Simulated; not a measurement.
# Phonons of CuCl (P6_3mc) against volume, part 2 of 2

Does CuCl (P6_3mc) expand much on heating, by its phonons?

DFT PBEsol, scalar-relativistic, plane waves, PAW; PAW set soft_1.

So far, highest frequency on the path or at a solved wavevector (cm⁻¹): step 2 (response at finite wavevector) 274.

**4. Phonons at the other volume, volume ratio 0.97**

The phonons are repeated at this volume on the same k and q meshes.

The input, input.yaml:

```yaml
crystal:
  lattice:
    - [3.6702647194, 0.0, 0.0]
    - [-1.8351323597, 3.1785424856, 0.0]
    - [0.0, 0.0, 6.1507518679]
  atoms:
    - { symbol: Cu, position: [0.3333333333, 0.6666666667, 0.0098796831] }
    - { symbol: Cu, position: [0.6666666667, 0.3333333333, 0.5098796831] }
    - { symbol: Cl, position: [0.3333333333, 0.6666666667, 0.3751203169] }
    - { symbol: Cl, position: [0.6666666667, 0.3333333333, 0.8751203169] }
kpoints:
  mp_grid: { grid: [12, 12, 6] }
hamiltonian:
  xc: pbesol
  pseudopotentials: { kind: paw, paw: { folder: soft_1 }, xc_functional: pbe }
scf:
  occupations: { method: fixed }
output:
  eigenvalues: true
phonons:
  method: dfpt
  dielectric: true
  rigid_motions: translations
  qmesh: [2, 2, 2]
  temperatures: { t_max: 1000, t_step: 50 }
  qpath:
    path:
      - [[0.0, 0.0, 0.0], [0.5, 0.0, 0.0], [0.33333333, 0.33333333, 0.0], [0.0, 0.0, 0.0], [0.0, 0.0, 0.5], [0.5, 0.0, 0.5], [0.33333333, 0.33333333, 0.5], [0.0, 0.0, 0.5]]
      - [[0.5, 0.0, 0.5], [0.5, 0.0, 0.0]]
      - [[0.33333333, 0.33333333, 0.5], [0.33333333, 0.33333333, 0.0]]
    npoints: 10
```

Launch:

```sh
> dft run input.yaml --threads 4 --pin off --max-ram 10240MiB --backend cpu --events-out ev --progress --plain --runs-dir out
```

Numbers of over 12 decimals in the logs are rounded to 6 here.

Output:

```text
[...]
Crystal: 4 atoms, lattice volume = 71.755 Å³
Basis set: ecut = 420 eV, 1377 PW (Γ), exchange–correlation on 50×50×96 points (8 copies of the dense FFT grid, shifted against one another)
Bands: 32, of which v1, the nominal top of the filled ones, is band 26 counted from 1 (25 counted from 0)
Symmetry: 12 space group operations
k-points: 242 of 864 (irreducible under 2 space group operations, time reversal used)
[...]
SCF iter   1: F=—  HF=-15301.986197 eV  |F-HF|=—  |Δ(HF+E_count)|=         —  Δρ=9.35e-2  dr2=5.50e0  ethr=3.10e-3  ⟨swp⟩=5.0  Hψ=28849  notcnv=0  defer=953
[...]
SCF iter  12: F=-15300.629801 eV  HF=-15300.629801 eV  |F-HF|=1.09e-11  |Δ(HF+E_count)|=  5.91e-10  Δρ=1.79e-7  dr2=2.72e-11  ethr=1.00e-12  ⟨swp⟩=12.7  Hψ=56800  notcnv=0
SCF 1 converged in 12 iterations: F = -15300.629801 eV  dr2 = 2.72e-11
[...]
DFPT response loops at Γ: preconditioner auto → Resta (q_TF=auto, 2.586 Å⁻¹)  ε∞=9.5 (no band partly filled); β = 1.00, the filter's whole step (`scf.mixing.beta` (0.50) is not read by the response loops at its default; to damp them type it under 1.00, their step now; it binds the ground state too); Broyden in place of MSR1
── the response to a field inside a basis, on 14×14×8 k-points: an SCF that follows is theirs, and a resumed run solves both again ──
Bands: 27, of which v1, the nominal top of the filled ones, is band 26 counted from 1 (25 counted from 0)
k-points: 224 of 1568 (irreducible under 4 space group operations, time reversal used)
[...]
Eigensolver: Dense (224 Hₖ)
SCF iter   1: F=—  HF=-15300.621977 eV  |F-HF|=—  |Δ(HF+E_count)|=         —  Δρ=4.00e-4  dr2=3.63e-5  ethr=1.00e-1
[...]
SCF iter   6: F=-15300.621977 eV  HF=-15300.621977 eV  |F-HF|=3.03e-9  |Δ(HF+E_count)|=   6.01e-8  Δρ=1.79e-6  dr2=9.56e-10  ethr=3.75e-11
SCF 1 converged in 6 iterations: F = -15300.621977 eV  dr2 = 9.56e-10
[...]
WARN: field response: ε∞ stands inside a basis, on 14×14×8 points; the force constants stand on the 12×12×6 k-mesh, whose period is 12.67 times the interband length at k = (0.0000, 0.0000, 0.0000), direct gap 0.667 eV, under 14: take them and everything formed from them as unconverged, and compare with a denser kpoints.mp_grid
NSCF: frozen V_eff on 76 k-points
[...]
SCF converged after 12 iterations
Free energy (F): -15300.629801 eV
[...]
Internal energy: -15300.629801 eV  (E = F + TS)
E sigma→0 (E₀):  -15300.629801 eV
Fermi energy:    8.462429 eV
[...]
--- Band table (eV; the first three rows and the last of 242) ---
  k-point 0: bands = [... 22 lower, 7.7161, 8.4041, 8.4624, 8.4624, 9.1299, 11.4600, 14.9330, 15.1628, ... 2 higher]
  k-point 1: bands = [... 22 lower, 7.7566, 8.1358, 8.4049, 8.4049, 9.5508, 11.4328, 14.7390, 15.1861, ... 2 higher]
  k-point 2: bands = [... 22 lower, 7.8761, 7.8761, 8.2526, 8.2526, 10.2835, 11.3051, 14.4068, 14.7453, ... 2 higher]
  k-point 241: bands = [... 22 lower, 7.1736, 7.1736, 7.5282, 7.5282, 12.6024, 12.6024, 14.1996, 14.1996, ... 2 higher]
--- Phonons (Γ-DFPT): 4 representative perturbations + reference, on 242 of 864 k-points (Σ response iterations 13) ---
  k mesh reduced under 2 symmetry operations, with k and −k counted as one. Each operation leaves every solved perturbation unchanged. A smaller set is not considered because the run solves the response to a homogeneous field
  ASR residual: 7.642e-5 → 0.000e0 eV/Å²; symmetrization residual: 7.333e-6 eV/Å²
  ASR residual per site (eV/Å²): 4.28e-5 4.28e-5 7.64e-5 7.64e-5
[...]
ε∞ (high-frequency dielectric tensor):
        5.329474    -0.000000    -0.000000
       -0.000000     5.329474    -0.000000
       -0.000000    -0.000000     5.668103
  ε⁰ (static dielectric tensor: ions relaxed, cell fixed):
        6.968848    -0.000000    -0.000000
       -0.000000     6.968848    -0.000000
       -0.000000    -0.000000     7.113047
  ε⁰ − ε∞ (ionic part):
        1.639374     0.000000    -0.000000
        0.000000     1.639374    -0.000000
       -0.000000    -0.000000     1.444944
  softest optical mode at Γ: 32.11 cm⁻¹; the repairs (sum rule, projections) moved no ω² at Γ by more than (1.12 cm⁻¹)²
  Born effective charges Z* (e; rows j = field, columns β = displacement):
    site 0:
         0.95889   -0.00000   -0.00000
         0.00000    0.95889   -0.00000
         0.00000   -0.00000    1.01539
    site 1:
         0.95889   -0.00000   -0.00000
        -0.00000    0.95889    0.00000
         0.00000    0.00000    1.01539
    site 2:
        -0.95889   -0.00000    0.00000
        -0.00000   -0.95889    0.00000
         0.00000    0.00000   -1.01539
    site 3:
        -0.95889    0.00000    0.00000
         0.00000   -0.95889   -0.00000
        -0.00000   -0.00000   -1.01539
  Z* charge neutrality: 7.321e-4 e pre-enforcement
  solved inside a basis spanned on kpoints, on 14×14×8 k-points, its susceptibility summed on 18×18×10: ε∞ is read to err by 1.8e-2, Z* by 2.1e-2 e (field_mesh: kpoints solves on kpoints); Z* is corrected for what the basis lacks
  optical modes at Γ without the LO–TO term, one row a degenerate level:
      ω (cm⁻¹)  modes    IR ((D/Å)²/amu)
         32.11      2             0.0000
        129.03      1             0.0000
        183.86      2             3.7288
        207.38      1             2.0906
        212.58      2             0.0000
        291.51      1             0.0000
  optical modes at Γ + LO–TO along q̂ = [1.0000, 0.0000, 0.0000]:
      ω (cm⁻¹)  modes    IR ((D/Å)²/amu)
         32.11      2             0.0000
        129.03      1             0.0000
        183.86      1             1.8644
        207.38      1             2.0906
        210.24      1             1.8644
        212.58      2             0.0000
        291.51      1             0.0000
  optical modes at Γ + LO–TO along q̂ = [0.0000, 1.0000, 0.0000]:
      ω (cm⁻¹)  modes    IR ((D/Å)²/amu)
         32.11      2             0.0000
        129.03      1             0.0000
        183.86      1             1.8644
        207.38      1             2.0906
        210.24      1             1.8644
        212.58      2             0.0000
        291.51      1             0.0000
  optical modes at Γ + LO–TO along q̂ = [0.0000, 0.0000, 1.0000]:
      ω (cm⁻¹)  modes    IR ((D/Å)²/amu)
         32.11      2             0.0000
        129.03      1             0.0000
        183.86      2             3.7288
        212.58      2             0.0000
        232.31      1             2.0906
        291.51      1             0.0000
--- Phonons (arbitrary-q DFPT): 4 irreducible q on the 2×2×2 mesh ---
[...]
interpolated dispersion: 94 rows × 12 modes
[...]
```

The job ended after 7.7 min (4 threads of Arm Neoverse V1, shared host; peak memory 2.2 GiB).

Numbers from this step:

```
sum-rule residual before enforcement                    : 7.64e-5 eV/Å²
miss of the charge sum rule                             : 7.32e-4 e
estimated error of the dielectric tensor                : 0.01820
estimated error of the Born charges                     : 0.02077 e
highest frequency on the path or at a solved wavevector : 291.5 cm⁻¹
highest optical mode at the zone centre (no LO-TO term) : 291.5 cm⁻¹
lowest optical zone-centre mode                         : 32.11 cm⁻¹
mean high-frequency dielectric constant                 : 5.442
largest Born charge (third of the trace)                : 0.9777 e
mean static dielectric constant                         : 7.017
top of the zone-centre spectrum with the field          : 291.5 cm⁻¹
lowest mode on the q mesh (acoustic modes at Γ apart)   : 27.46 cm⁻¹
```

Frequencies (cm⁻¹) solved at each irreducible wavevector; negative means imaginary. Frequencies by wavevector, by row:

```csv
q in reciprocal lattice units,star,mode 1,mode 2,mode 3,mode 4,mode 10,mode 11,mode 12
0 0 0,1,0,0,0,32.1,212.6,212.6,291.5
0 0 -0.5,1,28.3,28.3,28.3,28.3,198.9,261.2,261.2
0 -0.5 0,3,27.5,39.4,46.5,53,263.5,264.1,281.1
0 -0.5 -0.5,3,37.3,37.3,39,39,251.7,274.5,274.5
```

The highest optical mode at the zone centre (no LO-TO term) is 291.5 cm⁻¹, +17.2 cm⁻¹ against the base run.

The log warns of the k mesh: “the force constants stand on the 12×12×6 k-mesh, whose period is 12.67 times the interband length at k = (0.0000, 0.0000, 0.0000), direct gap 0.667 eV, under 14: take them and everything formed from them as unconverged”.

**5. Relaxing at another volume, volume ratio 1.03**

The volume is scaled by 1.03 and held, while shape and atoms relax as far as symmetry allows. The modes can then be followed against volume.

input.yaml, the sections that differ from step 4:

```yaml
crystal:
  lattice:
    - [3.7535636091, 0.0, 0.0]
    - [-1.8767818046, 3.2506814402, 0.0]
    - [0.0, 0.0, 6.2445466706]
  atoms:
    - { symbol: Cu, position: [0.3333333333, 0.6666666667, 0.0086890026] }
    - { symbol: Cu, position: [0.6666666667, 0.3333333333, 0.5086890026] }
    - { symbol: Cl, position: [0.3333333333, 0.6666666667, 0.3763109974] }
    - { symbol: Cl, position: [0.6666666667, 0.3333333333, 0.8763109974] }
output:
  forces: true
  stress: true
  eigenvalues: true
relax:
  adjacent_minimum: "off"
  f_tol: 0.001
  max_steps: 60
  cell: { stress_tol: 0.01, fix: [volume] }
# kpoints, hamiltonian, scf: as in step 4
# phonons: removed
```

Output:

```text
[...]
Crystal: 4 atoms, lattice volume = 76.194 Å³
Basis set: ecut = 420 eV, 1521 PW (Γ), exchange–correlation on 54×54×90 points (8 copies of the dense FFT grid, shifted against one another)
Bands: 32, of which v1, the nominal top of the filled ones, is band 26 counted from 1 (25 counted from 0)
Symmetry: 12 space group operations
[...]
k-points: 76 of 864 (time reversal used)
[...]
cell:  # Å, volume = 76.1937 Å³
    - [3.759429, 2.891264157519264e-11, 1.6448214526686867e-19]
    - [-1.879714, 3.255761, 0]
    - [2.736376786335086e-19, 0, 6.225077]
  atoms:
    - { symbol: Cu, position: [0.333333, 0.666667, 0.00792731] }
    - { symbol: Cu, position: [0.666667, 0.333333, 0.507927] }
    - { symbol: Cl, position: [0.333333, 0.666667, 0.377073] }
    - { symbol: Cl, position: [0.666667, 0.333333, 0.877073] }
[key lines of the parts left out:]
SCF converged after 9 iterations
Free energy (F): -15300.631253 eV
Fermi energy:    7.627011 eV
P = ⅓ Tr σ = -1.6979 GPa (-16.979 kbar)
```

The job ended after 30 s (4 threads; peak memory 0.46 GiB).

Relaxation path:

```csv
step,energy less that of the first step (eV),largest force component (eV/Å),pressure (GPa),volume (Å³)
1,0.0000,0.0015,-1.72,76.19
2,-0.0001,0.0038,-1.71,76.19
3,-0.0001,0.0064,-1.70,76.19
4,-0.0001,0.0012,-1.70,76.19
5,-0.0001,0.0000,-1.70,76.19
6*,-0.0001,0.0001,-1.70,76.19
```

Relaxation steps marked * repeat the geometry before them on a plane-wave basis chosen anew for their cell, so energy and pressure can jump there.

Forces are held to the 12 operations that the run works with; a distortion that breaks them can't arise in this run.

```csv
"conventional cell, symmetrised",before,after,change
a (Å),3.754,3.759,+0.2 %
b (Å),3.754,3.759,+0.2 %
c (Å),6.245,6.225,-0.3 %
volume (Å³/atom),19.05,19.05,-0.0 %
```

The relaxed structure:

```xyz
4
Lattice="3.7594 0.0000 0.0000 -1.8797 3.2558 0.0000 0.0000 0.0000 6.2251" Properties=species:S:1:pos:R:3 pbc="T T T"
Cu    0.0000    2.1705    0.0493
Cu    1.8797    1.0853    3.1619
Cl    0.0000    2.1705    2.3473
Cl    1.8797    1.0853    5.4598
```

This step gave:

```yaml
pressure: -1.698 GPa
gap_on_the_k_mesh: 0.5337 eV
volume_per_atom: 19.05 Å³
direct_gap_on_mesh: 0.5337 eV
```

**6. Phonons at the other volume, volume ratio 1.03**

The phonons are repeated at this volume on the same k and q meshes.

The input, input.yaml:

```yaml
crystal:
  lattice:
    - [3.7594287747, 0.0, 0.0]
    - [-1.8797143874, 3.2557608226, 0.0]
    - [0.0, 0.0, 6.225077367]
  atoms:
    - { symbol: Cu, position: [0.3333333333, 0.6666666667, 0.0079273085] }
    - { symbol: Cu, position: [0.6666666667, 0.3333333333, 0.5079273085] }
    - { symbol: Cl, position: [0.3333333333, 0.6666666667, 0.3770726915] }
    - { symbol: Cl, position: [0.6666666667, 0.3333333333, 0.8770726915] }
kpoints:
  mp_grid: { grid: [12, 12, 6] }
hamiltonian:
  xc: pbesol
  pseudopotentials: { kind: paw, paw: { folder: soft_1 }, xc_functional: pbe }
scf:
  occupations: { method: fixed }
output:
  eigenvalues: true
phonons:
  method: dfpt
  dielectric: true
  rigid_motions: translations
  qmesh: [2, 2, 2]
  temperatures: { t_max: 1000, t_step: 50 }
  qpath:
    path:
      - [[0.0, 0.0, 0.0], [0.5, 0.0, 0.0], [0.33333333, 0.33333333, 0.0], [0.0, 0.0, 0.0], [0.0, 0.0, 0.5], [0.5, 0.0, 0.5], [0.33333333, 0.33333333, 0.5], [0.0, 0.0, 0.5]]
      - [[0.5, 0.0, 0.5], [0.5, 0.0, 0.0]]
      - [[0.33333333, 0.33333333, 0.5], [0.33333333, 0.33333333, 0.0]]
    npoints: 10
```

Output:

```text
[...]
Crystal: 4 atoms, lattice volume = 76.194 Å³
Basis set: ecut = 420 eV, 1521 PW (Γ), exchange–correlation on 54×54×96 points (8 copies of the dense FFT grid, shifted against one another)
Bands: 32, of which v1, the nominal top of the filled ones, is band 26 counted from 1 (25 counted from 0)
Symmetry: 12 space group operations
[...]
ω (cm⁻¹)  modes    IR ((D/Å)²/amu)
[...]
optical modes at Γ + LO–TO along q̂ = [0.0000, 0.0000, 1.0000]:
      ω (cm⁻¹)  modes    IR ((D/Å)²/amu)
[...]
150.20      2             4.4475
        180.40      2             0.0000
        197.51      1             2.4459
        258.68      1             0.0000
--- Phonons (arbitrary-q DFPT): 4 irreducible q on the 2×2×2 mesh ---
[...]
interpolated dispersion: 94 rows × 12 modes
[...]
[key lines of the parts left out:]
SCF converged after 12 iterations
Free energy (F): -15300.631253 eV
Fermi energy:    7.627013 eV
```

It took 7.7 min on 4 threads; peak memory 2.3 GiB.

Numbers from this step:

```
sum-rule residual before enforcement                    : 1.20e-4 eV/Å²
miss of the charge sum rule                             : 7.55e-4 e
estimated error of the dielectric tensor                : 0.03636
estimated error of the Born charges                     : 0.02036 e
highest frequency on the path or at a solved wavevector : 258.7 cm⁻¹
mean frequency                                          : 138.5 cm⁻¹
Debye temperature (second moment)                       : 295 K
logarithmic mean frequency                              : 111.5 cm⁻¹
highest optical mode at the zone centre (no LO-TO term) : 258.7 cm⁻¹
lowest optical zone-centre mode                         : 39.35 cm⁻¹
mean high-frequency dielectric constant                 : 5.468
largest Born charge (third of the trace)                : 1.064 e
mean static dielectric constant                         : 8.157
top of the zone-centre spectrum with the field          : 258.7 cm⁻¹
lowest mode on the q mesh (acoustic modes at Γ apart)   : 32.9 cm⁻¹
zero-point energy per atom                              : 25.76 meV
```

Frequencies (cm⁻¹) solved at each irreducible wavevector; negative means imaginary. Frequencies by wavevector, by row:

```csv
q in reciprocal lattice units,star,mode 1,mode 2,mode 3,mode 4,mode 10,mode 11,mode 12
0 0 0,1,0,0,0,39.4,180.4,180.4,258.7
0 0 -0.5,1,32.9,32.9,32.9,32.9,166.1,227.2,227.2
0 -0.5 0,3,36.2,47.3,47.7,54.5,234.6,235.4,246.7
0 -0.5 -0.5,3,44.5,44.5,45.6,45.6,212.9,246.1,246.1
```

The highest optical mode at the zone centre (no LO-TO term) is 258.7 cm⁻¹, -15.6 cm⁻¹ against the base run.

The log warns of the k mesh: “the force constants stand on the 12×12×6 k-mesh, whose period is 12.28 times the interband length at k = (0.0000, 0.0000, 0.0000), direct gap 0.534 eV, under 14: take them and everything formed from them as unconverged”.

**7. Grüneisen parameters**

The Grüneisen parameter of a mode is minus the logarithmic change of its frequency with volume, −d ln ω / d ln V; weighted by heat capacity it gives the expansion.

Numbers from this step:

| Property | Result |
| --- | --- |
| bulk modulus | 61.9 GPa |

Phonon branches along the path, in cm⁻¹:

```csv
point,branch 1,branch 2,branch 3,branch 4,branch 9,branch 10,branch 11,branch 12
Γ,0,0,0,36,197,197,198,274
M,33,44,47,54,230,249,249,263
K,42,42,63,70,234,242,242,258
Γ,0,0,0,36,197,197,198,274
A,31,31,31,31,183,183,243,243
L,42,42,43,43,231,231,260,260
H,33,33,69,69,244,244,248,248
A,31,31,31,31,183,183,243,243
jump to L,42,42,43,43,231,231,260,260
M,33,44,47,54,230,249,249,263
jump to H,33,33,69,69,244,244,248,248
K,42,42,63,70,234,242,242,258
```

The same for volume x 0.97:

```csv
point,branch 1,branch 2,branch 3,branch 4,branch 9,branch 10,branch 11,branch 12
Γ,0,0,0,32,210,213,213,292
M,28,39,46,53,246,264,264,281
K,40,40,61,68,247,262,262,275
Γ,0,0,0,32,210,213,213,292
A,28,28,28,28,199,199,261,261
L,37,37,39,39,252,252,274,274
H,26,26,67,67,260,260,264,264
A,28,28,28,28,199,199,261,261
L,37,37,39,39,252,252,274,274
M,28,39,46,53,246,264,264,281
H,26,26,67,67,260,260,264,264
K,40,40,61,68,247,262,262,275
```

The same for volume x 1.03:

```csv
point,branch 1,branch 2,branch 3,branch 4,branch 9,branch 10,branch 11,branch 12
Γ,0,0,0,39,180,180,185,259
M,36,47,48,54,214,235,235,247
K,43,43,64,71,222,223,223,243
Γ,0,0,0,39,180,180,185,259
A,33,33,33,33,166,166,227,227
L,44,44,46,46,213,213,246,246
H,36,36,70,70,228,228,234,234
A,33,33,33,33,166,166,227,227
L,44,44,46,46,213,213,246,246
M,36,47,48,54,214,235,235,247
H,36,36,70,70,228,228,234,234
K,43,43,64,71,222,223,223,243
```

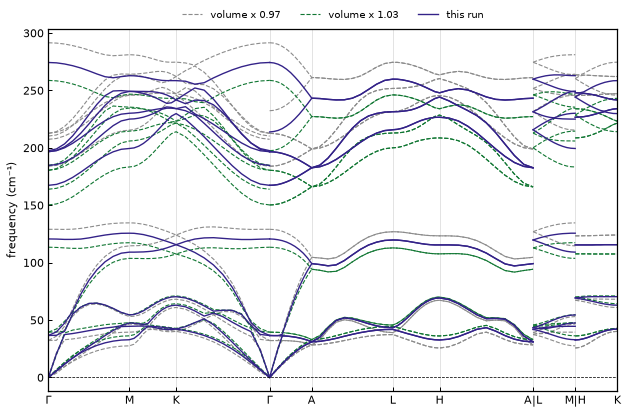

Phonon branches along the path; dashed: volume x 0.97 and volume x 1.03.

Mode Grueneisen parameter -dln(w)/dln(V), modes matched by rank; at Γ the acoustic branches take the value of a neighbouring point of the path. Mode grüneisen parameters along the path, in :

```csv
point,branch 1,branch 2,branch 3,branch 4,branch 9,branch 10,branch 11,branch 12
Γ,-5.19,-5.43,1.37,-3.41,2.55,2.74,2.34,1.99
M,-4.58,-3.04,-0.42,-0.47,2.28,1.94,1.92,2.17
K,-1.05,-1.05,-0.88,-0.69,1.82,2.68,2.68,2.03
Γ,-4.76,-5.07,1.33,-3.41,2.55,2.74,2.34,1.99
A,-2.51,-2.51,-2.51,-2.51,3.01,3.01,2.32,2.32
L,-2.94,-2.94,-2.60,-2.60,2.79,2.79,1.82,1.82
H,-5.73,-5.73,-0.68,-0.68,2.17,2.17,1.98,1.98
A,-2.51,-2.51,-2.51,-2.51,3.01,3.01,2.32,2.32
jump to L,-2.94,-2.94,-2.60,-2.60,2.79,2.79,1.82,1.82
M,-4.58,-3.04,-0.42,-0.47,2.28,1.94,1.92,2.17
jump to H,-5.73,-5.73,-0.68,-0.68,2.17,2.17,1.98,1.98
K,-1.05,-1.05,-0.88,-0.69,1.82,2.68,2.68,2.03
```

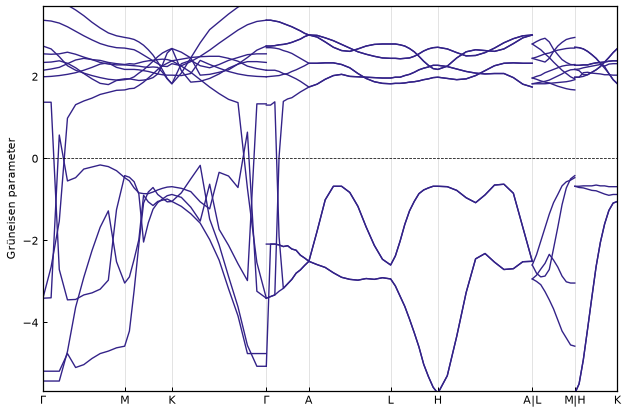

Mode grüneisen parameters along the path.

**8. Outcome**

| Item | Value |
| --- | --- |
| bulk modulus | 61.9 GPa |
| gap deformation potential | -2.23 eV |

No expansion is given, because the q mesh is too coarse for sums over the spectrum. Without the field, the highest optical mode at Γ goes from 292 to 259 cm⁻¹ as the cell grows, a Grüneisen parameter of 1.99. Mode parameters on the path run from -5.7 to 3.9, with a median of 2.0. Modes with negative values stiffen as the cell grows and pull against the expansion. Branches are matched by rank, so values near crossings are rough. With the field response the log warns that the k mesh is coarse for the force constants too, so the frequencies may not be converged. The q mesh stands for a supercell only 7.4 Å across, so branches between the solved wavevectors are rough. The program warns that the interpolation holds no quadrupole term, so branches close to Γ can be off in this crystal. In at least one run the field response is not settled by the k meshes in reach, so its dielectric tensor, Born charges and longitudinal modes are rough. The PAW files were made for PBE and serve the other functionals too.

[Logs are printed without paths, hosts, clocks, repeated set-up lines and the standing remarks that a program may print on its own settings, such as how far it seeks lower states.]

[Hosts, paths, dates, database ids (printed as entryN), source tags and the programs' standing remarks are cut or masked in the printed files.]
